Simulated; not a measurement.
# BSiH (singlet): correlated methods under varied settings at distance Si1–B2 = 4.531 Å

What do other methods and options give for BSiH (singlet) at this geometry, and how long do they take?

Computed with an electronic-structure code, Gaussian basis. Level: the settings change from run to run.

24 further runs of the same task are left out: 3 for a known fault of the program, 15 that didn't finish, 6 set aside as unsound or not needed.

## (1) What is computed

The geometry derives from a PBE0/def2-TZVP stationary point (not a proven minimum). One bond is set to the value named and the two fragments are kept rigid.

3 atoms, charge 0, spin multiplicity 1.

Atoms are counted from 1 here; the program's logs count them from 0.

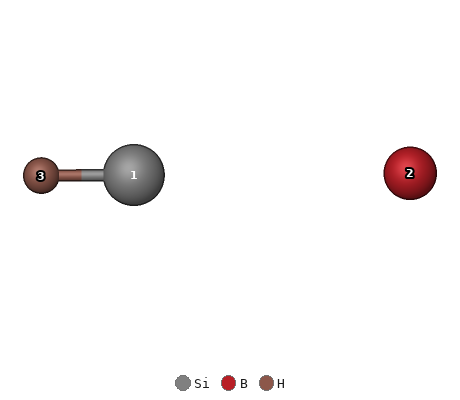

The geometry (silicon grey, boron red, hydrogen brown); atoms are numbered from 1 in the order of the file.

## (2) CASCI(6,5)/STO-3G

in.yaml reads:

```yaml
crystal:
  periodic: [false, false, false]
  atoms:
    - {symbol: Si, position_ang: [0.000000, 0.000000, 1.005045]}
    - {symbol: B, position_ang: [0.000000, 0.000000, -3.525955]}
    - {symbol: H, position_ang: [0.000000, 0.000000, 2.520910]}
basis:
  gaussian: {orbitals: STO-3G}
correlation: {active_space: {window: {electrons: 6, orbitals: 5}, fixed_orbitals: true}}
output: {forces: true}
```

On the command line:

```console
$ dft run in.yaml --threads 1 --pin off --events-out ev --progress --plain --max-ram 2393MiB
```

Output:

```text
Functional definition: HF
  name "HF"
  cite "Fock, Z. Phys. 61, 126 (1930) doi:10.1007/BF01340294"
  parent pbe
  exchange = exact_x
  correlation = 0
161 factors; integrals over basis functions are off by at most 1.4e-5 eV
mean field evaluation 1: about -8430.2256 eV, gradient 6.3e0 eV
mean field evaluation 2: about -8430.2301 eV, gradient 6.2e0 eV
mean field evaluation 4: about -8430.3045 eV, gradient 4.6e0 eV
mean field evaluation 8: about -8430.4801 eV, gradient 4.6e0 eV
mean field evaluation 16: about -8435.4821 eV, gradient 5.3e-7 eV
mean field evaluation 32: about -8435.4916 eV, gradient 1.9e-2 eV
mean field evaluation 64: about -8435.1507 eV, gradient 5.5e0 eV
mean field evaluation 96: about -8434.6982 eV, gradient 8.3e0 eV
mean field evaluation 128: about -8433.7429 eV, gradient 1.0e1 eV
mean field -8435.49159895 eV, -309.9985984800 hartree, gradient 3.3e-6 eV, S^2 0.000000; 12 other end points of the search recorded, 0 dependent functions left out
reference -8435.49159895 eV, -309.9985984800 hartree; 10, 10 occupied and 5, 5 virtual orbitals, 161 factors
state -8441.23795787 eV, -310.2097732751 hartree
the calculation of the forces begins
WARN: the results are in doubt because the forces break the atoms' symmetry
Total energy: -8441.23795787 eV, -310.2097732751 hartree
Atom 0 at     0.000000     0.000000     1.005045 Å, force     0.018227    -0.000000     1.349650 eV/Å
Atom 1 at     0.000000     0.000000    -3.525955 Å, force    -0.004570    -0.000000    -0.001227 eV/Å
Atom 2 at     0.000000     0.000000     2.520910 Å, force    -0.013658     0.000000    -1.348423 eV/Å
Dipole moment:     0.001659     0.000000    -0.057748 e Å
In doubt: the forces break the atoms' symmetry
```

It took 0.18 s on 1 thread of Arm Neoverse V1, shared host.

From the report: 52 determinants; active occupations 2.00, 1.98, 1.00, 1.00, 0.02. Mind the lines of doubt at the end of the log.

## (3) CCSDTQ on RHF/6-31G

in.yaml, as its differences from that of step 2:

```diff
@@ -7,4 +7,7 @@
 basis:
-  gaussian: {orbitals: STO-3G}
-correlation: {active_space: {window: {electrons: 6, orbitals: 5}, fixed_orbitals: true}}
+  gaussian: {orbitals: 6-31G}
+magnetization: {spin_polarized: false}
+hamiltonian: {pseudopotentials: {relativity: none}}
+correlation: {method: ccsdtq, electrons: valence}
+accuracy: high
 output: {forces: true}
```

The command is unchanged.

Output, cut to the lines that bear on the results:

```text
Functional definition: HF
  name "HF"
  cite "Fock, Z. Phys. 61, 126 (1930) doi:10.1007/BF01340294"
  parent pbe
[...]
491 factors; integrals over basis functions are off by at most 5.5e-9 eV
[...]
mean field -8538.43319642 eV, -313.7816324107 hartree, gradient 1.8e-8 eV, S^2 0.000000; 12 other end points of the search recorded, 0 dependent functions left out; unrestricted orbitals would lower it
[...]
determinant -8538.43319642 eV, -313.7816324107 hartree, with singles and doubles -8543.33379274 eV, -313.9617260037 hartree
determinant -8538.08937351 eV, -313.7689971515 hartree, with singles and doubles -8543.14839433 eV, -313.9549127377 hartree
determinant -8535.23198398 eV, -313.6639900231 hartree, with no singles and doubles
determinant -8530.50057669 eV, -313.4901140123 hartree, with singles and doubles -8536.50988675 eV, -313.7109520837 hartree
[...]
unrestricted determinant -8541.98214868 eV, -313.9120540007 hartree, S^2 1.0039
6 core orbitals not correlated: weight in the atoms' cores, before any rotation towards them, 1.000 or more for the frozen orbitals, at most 0.000 for the correlated occupied ones
reference -8538.43319642 eV, -313.7816324107 hartree; 4, 4 occupied and 14, 14 virtual orbitals, 491 factors
second order -3.90102646 eV of doubles, -0.00000000 eV of singles
cycle   1  -3.15580119 eV  change    -1.1e0 eV  update   1.7e-1
[...]
cycle  84  -5.93046819 eV  change  -2.1e-11 eV  update  7.9e-11
WARN: these amplitudes may be one of several solutions (largest doubles amplitude 1.00, level shift 7.15 eV)
[...]
Total energy: -8544.36366462 eV, -313.9995730969 hartree
Atom 0 at     0.000000     0.000000     1.005045 Å, force     0.000000     0.000000    -1.034524 eV/Å
Atom 1 at     0.000000     0.000000    -3.525955 Å, force     0.000000     0.000000     0.027631 eV/Å
Atom 2 at     0.000000     0.000000     2.520910 Å, force    -0.000000    -0.000000     1.006894 eV/Å
Dipole moment:     0.000000     0.000000     0.119742 e Å
```

Wall time 1.8 min (1 thread of Arm Neoverse V1, shared host); peak memory 0.26 GiB.

From the report: correlation -5.9305 eV; T1 0.083; largest double amplitude 1.00. The report flags that the cluster equations may have other roots.

## (4) CCSDT(Q) on UHF/6-31G

in.yaml reads:

```yaml
crystal:
  periodic: [false, false, false]
  atoms:
    - {symbol: Si, position_ang: [0.000000, 0.000000, 1.005045]}
    - {symbol: B, position_ang: [0.000000, 0.000000, -3.525955]}
    - {symbol: H, position_ang: [0.000000, 0.000000, 2.520910]}
basis:
  gaussian: {orbitals: 6-31G}
magnetization: {spin_polarized: true, initial_magnetization: 0}
correlation: {method: ccsdt_q, electrons: outside_noble_gas}
scf: {lower_state_search: off}
```

Same command.

Output, cut to the lines that bear on the results:

```text
Functional definition: HF
  name "HF"
  cite "Fock, Z. Phys. 61, 126 (1930) doi:10.1007/BF01340294"
  parent pbe
[...]
491 factors; integrals over basis functions are off by at most 3.5e-8 eV
[...]
mean field -8538.43319644 eV, -313.7816324111 hartree, gradient 2.3e-6 eV, S^2 0.000000; 0 other end points of the search recorded, 0 dependent functions left out
6 core orbitals not correlated: weight in the atoms' cores, before any rotation towards them, 1.000 or more for the frozen orbitals, at most 0.000 for the correlated occupied ones
reference -8538.43319644 eV, -313.7816324111 hartree; 4, 4 occupied and 14, 14 virtual orbitals, 491 factors
second order -3.90102645 eV of doubles, -0.00000000 eV of singles
cycle   1  -3.15580123 eV  change    -1.1e0 eV  update   1.7e-1
[...]
cycle  39  -5.92546618 eV  change    2.1e-7 eV  update   1.5e-7
perturbative correction 0.00539742 eV, 0.0001983513 hartree
WARN: these amplitudes may be one of several solutions (largest doubles amplitude 1.00, level shift 7.15 eV)
Total energy: -8544.35326520 eV, -313.9991909255 hartree
Checks for a lower state left out: stability, starts, cluster_reference, orbital_swaps, neighbouring_geometries, increment
```

It took 6 s on 1 thread of Arm Neoverse V1, shared host.

From the report: ⟨S²⟩ of the determinant 0.000 (pure singlet: 0.00); correlation -5.9201 eV; T1 0.084; largest double amplitude 1.00. The report flags that the cluster equations may have other roots.

## (5) CASCI(4,3)/6-31G

in.yaml, as its differences from that of step 4:

```diff
@@ -8,4 +8,2 @@
   gaussian: {orbitals: 6-31G}
-magnetization: {spin_polarized: true, initial_magnetization: 0}
-correlation: {method: ccsdt_q, electrons: outside_noble_gas}
-scf: {lower_state_search: off}
+correlation: {active_space: {window: {electrons: 4, orbitals: 3}, fixed_orbitals: true}}
```

The command is unchanged.

Output:

```text
Functional definition: HF
  name "HF"
  cite "Fock, Z. Phys. 61, 126 (1930) doi:10.1007/BF01340294"
  parent pbe
  exchange = exact_x
  correlation = 0
298 factors; integrals over basis functions are off by at most 2.4e-4 eV
mean field evaluation 1: about -8535.8393 eV, gradient 1.1e1 eV
mean field evaluation 2: about -8535.8398 eV, gradient 1.1e1 eV
mean field evaluation 4: about -8533.0649 eV, gradient 2.2e1 eV
mean field evaluation 8: about -8538.4314 eV, gradient 5.9e-1 eV
mean field evaluation 16: about -8529.5366 eV, gradient 4.5e0 eV
mean field evaluation 32: about -8538.0894 eV, gradient 1.5e-6 eV
mean field evaluation 64: about -8538.0879 eV, gradient 1.9e0 eV
mean field evaluation 96: about -8537.6721 eV, gradient 4.8e0 eV
mean field evaluation 128: about -8528.7528 eV, gradient 1.9e1 eV
mean field -8538.43318838 eV, -313.7816321153 hartree, gradient 2.9e-6 eV, S^2 0.000000; 11 other end points of the search recorded, 0 dependent functions left out
reference -8538.43318838 eV, -313.7816321153 hartree; 10, 10 occupied and 14, 14 virtual orbitals, 298 factors
state -8541.71390365 eV, -313.9021961777 hartree
Total energy: -8541.71390365 eV, -313.9021961777 hartree
```

Wall time 0.27 s (1 thread of Arm Neoverse V1, shared host).

From the report: 5 determinants; active occupations 2.00, 1.05, 0.95.

## (6) MRCISD+Q(6,5)/6-31G

in.yaml, as its differences from that of step 5:

```diff
@@ -8,2 +8,2 @@
   gaussian: {orbitals: 6-31G}
-correlation: {active_space: {window: {electrons: 4, orbitals: 3}, fixed_orbitals: true}}
+correlation: {method: fic_mrcisd_q, electrons: all, active_space: {window: {electrons: 6, orbitals: 5}}}
```

The command is unchanged.

Output, cut to the lines that bear on the results:

```text
Functional definition: HF
  name "HF"
  cite "Fock, Z. Phys. 61, 126 (1930) doi:10.1007/BF01340294"
  parent pbe
[...]
298 factors; integrals over basis functions are off by at most 2.4e-4 eV
[...]
mean field -8538.43318838 eV, -313.7816321153 hartree, gradient 2.9e-6 eV, S^2 0.000000; 11 other end points of the search recorded, 0 dependent functions left out; unrestricted orbitals would lower it
reference -8538.43318838 eV, -313.7816321153 hartree; 10, 10 occupied and 14, 14 virtual orbitals, 298 factors
state -8542.45961051 eV, -313.9296003992 hartree
contracted CI cycle   1: correlation 0.00000000 eV, 0.0000000000 hartree, residual 9.49e0 eV
contracted CI cycle   2: correlation -1.70814538 eV, -0.0627731847 hartree, residual 3.47e0 eV
contracted CI cycle   3: correlation -1.87877812 eV, -0.0690438224 hartree, residual 1.39e0 eV
contracted CI cycle   4: correlation -1.90428685 eV, -0.0699812510 hartree, residual 4.26e-1 eV
[...]
contracted CI cycle   5: correlation -2.06953178 eV, -0.0760538903 hartree, residual 1.02e-1 eV
contracted CI cycle   6: correlation -2.06970767 eV, -0.0760603538 hartree, residual 2.97e-2 eV
contracted CI cycle   7: correlation -2.06972360 eV, -0.0760609392 hartree, residual 9.40e-3 eV
contracted CI cycle   8: correlation -2.06972536 eV, -0.0760610039 hartree, residual 4.23e-3 eV
contracted CI cycle   9: correlation -2.06972586 eV, -0.0760610223 hartree, residual 2.69e-3 eV
contracted CI cycle  10: correlation -2.06972611 eV, -0.0760610317 hartree, residual 2.09e-3 eV
state -8542.30037881 eV, -313.9237487422 hartree; corrected -8544.54014061 eV, -314.0060584701 hartree
state -8542.30037881 eV, -313.9237487422 hartree; corrected -8544.54014061 eV, -314.0060584701 hartree
WARN: 1 active orbitals are nearly empty or full. The corrections depend on them more than the energy does, and are more stable in an active space without them
WARN: the results are in doubt because another end's mean lies 0.159 eV lower, and its corrected mean 0.033 eV higher
Total energy: -8544.54014061 eV, -314.0060584701 hartree
In doubt: another end's mean lies 0.159 eV lower, and its corrected mean 0.033 eV higher
```

Run time: 2.4 s. Hardware: 1 thread of Arm Neoverse V1, shared host.

From the report: 52 determinants; active occupations 2.00, 1.96, 1.00, 1.00, 0.04. The program marks this result as in doubt; its last lines say why.

## (7) BCCD on UHF/6-31G

in.yaml, as its differences from that of step 6:

```diff
@@ -8,2 +8,3 @@
   gaussian: {orbitals: 6-31G}
-correlation: {method: fic_mrcisd_q, electrons: all, active_space: {window: {electrons: 6, orbitals: 5}}}
+magnetization: {spin_polarized: true, initial_magnetization: 0}
+correlation: {method: bccd, electrons: all}
```

Launched as before.

Output, cut to the lines that bear on the results:

```text
Functional definition: HF
  name "HF"
  cite "Fock, Z. Phys. 61, 126 (1930) doi:10.1007/BF01340294"
  parent pbe
[...]
298 factors; integrals over basis functions are off by at most 2.4e-4 eV
[...]
mean field -8541.98212000 eV, -313.9120529466 hartree, gradient 1.2e-6 eV, S^2 1.003901; 34 other end points of the search recorded, 0 dependent functions left out
determinant -8541.98212000 eV, -313.9120529466 hartree, with singles and doubles -8544.45783901 eV, -314.0030339420 hartree
determinant -8541.97528132 eV, -313.9118016298 hartree, with singles and doubles -8544.45115513 eV, -314.0027883139 hartree
determinant -8541.94685205 eV, -313.9107568733 hartree, with singles and doubles -8544.43045183 eV, -314.0020274819 hartree
determinant -8539.75559516 eV, -313.8302296680 hartree, with singles and doubles -8542.91655847 eV, -313.9463929269 hartree
[...]
determinant -8538.63709052 eV, -313.7891253806 hartree, with singles and doubles -8541.08328239 eV, -313.8790212738 hartree
determinant -8538.62077812 eV, -313.7885259108 hartree, with singles and doubles -8541.06100871 eV, -313.8782027310 hartree
determinant -8541.98212000 eV, -313.9120529466 hartree, with singles and doubles -8544.45752261 eV, -314.0030223146 hartree
determinant -8541.97528132 eV, -313.9118016298 hartree, with singles and doubles -8544.45083955 eV, -314.0027767166 hartree
determinant -8541.94685205 eV, -313.9107568733 hartree, with singles and doubles -8544.43037799 eV, -314.0020247681 hartree
reference -8541.98212000 eV, -313.9120529466 hartree; 10, 10 occupied and 14, 14 virtual orbitals, 298 factors
second order -1.56670874 eV of doubles, -0.00000000 eV of singles
cycle   1  -2.47590691 eV  change   -5.0e-4 eV  update   9.5e-4
[...]
cycle   6  -2.47585203 eV  change    6.8e-6 eV  update   1.6e-5
Total energy: -8544.45797203 eV, -314.0030388303 hartree
```

Run time: 4.7 s. Hardware: 1 thread of Arm Neoverse V1, shared host.

From the report: ⟨S²⟩ of the determinant 1.004 (pure singlet: 0.00); correlation -2.4759 eV; largest double amplitude 0.15. The determinant is far from a pure spin state, so its energy mixes those of several spin states (harmless only where they are near-degenerate, as at dissociation).

## (8) CASCI(2,2)/6-31G

in.yaml reads:

```yaml
crystal:
  periodic: [false, false, false]
  atoms:
    - {symbol: Si, position_ang: [0.000000, 0.000000, 1.005045]}
    - {symbol: B, position_ang: [0.000000, 0.000000, -3.525955]}
    - {symbol: H, position_ang: [0.000000, 0.000000, 2.520910]}
basis:
  gaussian: {orbitals: 6-31G, point_charges: [{charge: -0.50, position_ang: [3.245, 0.168, -0.537]}]}
correlation: {active_space: {window: {electrons: 2, orbitals: 2}, fixed_orbitals: true, states: [{multiplicity: 1, weights: [1, 1]}]}}
```

The command is unchanged.

Output, cut to the lines that bear on the results:

```text
Functional definition: HF
  name "HF"
  cite "Fock, Z. Phys. 61, 126 (1930) doi:10.1007/BF01340294"
  parent pbe
[...]
491 factors; integrals over basis functions are off by at most 3.5e-8 eV
[...]
mean field -8538.53521523 eV, -313.7853815328 hartree, gradient 2.5e-6 eV, S^2 0.000000; 13 other end points of the search recorded, 0 dependent functions left out
reference -8538.53521523 eV, -313.7853815328 hartree; 10, 10 occupied and 14, 14 virtual orbitals, 491 factors
state -8541.88411389 eV, -313.9084512883 hartree
state -8535.90659318 eV, -313.6887814540 hartree
Total energy: -8538.89535353 eV, -313.7986163712 hartree
```

Wall time 0.45 s (1 thread of Arm Neoverse V1, shared host).

From the report: 4 determinants; active occupations (of the averaged states) 1.50, 0.50.

## (9) MP2 on UHF/6-31G

in.yaml reads:

```yaml
crystal:
  periodic: [false, false, false]
  atoms:
    - {symbol: Si, position_ang: [0.000000, 0.000000, 1.005045]}
    - {symbol: B, position_ang: [0.000000, 0.000000, -3.525955]}
    - {symbol: H, position_ang: [0.000000, 0.000000, 2.520910]}
basis:
  gaussian: {orbitals: 6-31G}
magnetization: {spin_polarized: true, initial_magnetization: 0}
correlation: {method: mp2, electrons: all}
```

Same command.

Output, cut to the lines that bear on the results:

```text
Functional definition: HF
  name "HF"
  cite "Fock, Z. Phys. 61, 126 (1930) doi:10.1007/BF01340294"
  parent pbe
[...]
298 factors; integrals over basis functions are off by at most 2.4e-4 eV
[...]
mean field -8541.98212000 eV, -313.9120529466 hartree, gradient 1.2e-6 eV, S^2 1.003901; 24 other end points of the search recorded, 0 dependent functions left out
reference -8541.98212000 eV, -313.9120529466 hartree; 10, 10 occupied and 14, 14 virtual orbitals, 298 factors
second order -1.56670874 eV of doubles, -0.00000000 eV of singles
Total energy: -8543.54882874 eV, -313.9696284308 hartree
```

It took 0.93 s on 1 thread of Arm Neoverse V1, shared host.

From the report: ⟨S²⟩ of the determinant 1.004 (pure singlet: 0.00). The determinant is far from a pure spin state, so its energy mixes those of several spin states (harmless only where they are near-degenerate, as at dissociation).

## (10) CCSD on UHF/6-31G*

in.yaml, as its differences from that of step 9:

```diff
@@ -7,4 +7,5 @@
 basis:
-  gaussian: {orbitals: 6-31G}
+  gaussian: {orbitals: "6-31G*", point_charges: [{charge: -0.50, position_ang: [2.635, -0.477, -0.140]}]}
 magnetization: {spin_polarized: true, initial_magnetization: 0}
-correlation: {method: mp2, electrons: all}
+correlation: {method: ccsd, electrons: outside_noble_gas}
+scf: {omitted_lower_state_checks: [cluster_reference]}
```

Launched as before.

Output, cut to the lines that bear on the results:

```text
Functional definition: HF
  name "HF"
  cite "Fock, Z. Phys. 61, 126 (1930) doi:10.1007/BF01340294"
  parent pbe
[...]
336 factors; integrals over basis functions are off by at most 1.0e-3 eV
[...]
mean field -8542.84467539 eV, -313.9437512726 hartree, gradient 1.5e-8 eV, S^2 1.030591; 18 other end points of the search recorded, 0 dependent functions left out
6 core orbitals not correlated: weight in the atoms' cores, before any rotation towards them, 1.000 or more for the frozen orbitals, at most 0.000 for the correlated occupied ones
reference -8542.84467539 eV, -313.9437512726 hartree; 4, 4 occupied and 26, 26 virtual orbitals, 336 factors
second order -2.41905359 eV of doubles, -0.00000000 eV of singles
cycle   1  -3.09267567 eV  change   -6.7e-1 eV  update   8.2e-2
[...]
cycle  17  -3.53885413 eV  change   -5.5e-6 eV  update   7.5e-6
Total energy: -8546.38352952 eV, -314.0738017630 hartree
Checks for a lower state left out: cluster_reference
```

It took 1.8 s on 1 thread of Arm Neoverse V1, shared host.

From the report: ⟨S²⟩ of the determinant 1.031 (pure singlet: 0.00); correlation -3.5389 eV; T1 0.022; largest double amplitude 0.14. The determinant is far from a pure spin state, so its energy mixes those of several spin states (harmless only where they are near-degenerate, as at dissociation).

## (11) All runs side by side

Where basis and cores are those of an earlier FCI/6-31G run (-8544.3685 eV), and the state is the same kind, the miss against it is given. † marks a result that the program doubts.

```tsv
level	correlated	functions	energy (eV)	from FCI (meV)	time
CASCI(6,5)/STO-3G †		15	-8441.2380		0.18 s
CCSDTQ on RHF/6-31G †	valence	24	-8544.3637		1.8 min
CCSDT(Q) on UHF/6-31G †	outside noble gas	24	-8544.3533	15.2	6 s
CASCI(4,3)/6-31G		24	-8541.7139	2654.6	0.27 s
MRCISD+Q(6,5)/6-31G †	all	24	-8544.5401		2.4 s
BCCD on UHF/6-31G	all	24	-8544.4580		4.7 s
CASCI(2,2)/6-31G (mean of several states, beside a point charge)		24	-8538.8954		0.45 s
MP2 on UHF/6-31G	all	24	-8543.5488		0.93 s
CCSD on UHF/6-31G* (beside a point charge)	outside noble gas	36	-8546.3835		1.8 s
```

## (12) What came out

| quantity | value |
| --- | --- |
| runs | 9 |
| quickest | CASCI(6,5)/STO-3G †, 0.18 s |
| slowest | CCSDTQ on RHF/6-31G †, 1.8 min |

In words: Total energies in different bases, with other cores or another treatment of relativity can't be set against each other. CCSDTQ on RHF/6-31G † took 584 times as long as CASCI(6,5)/STO-3G †; the jobs differ in more than the method. Hartree-Fock, CASSCF and CASCI lack dynamic correlation by design.
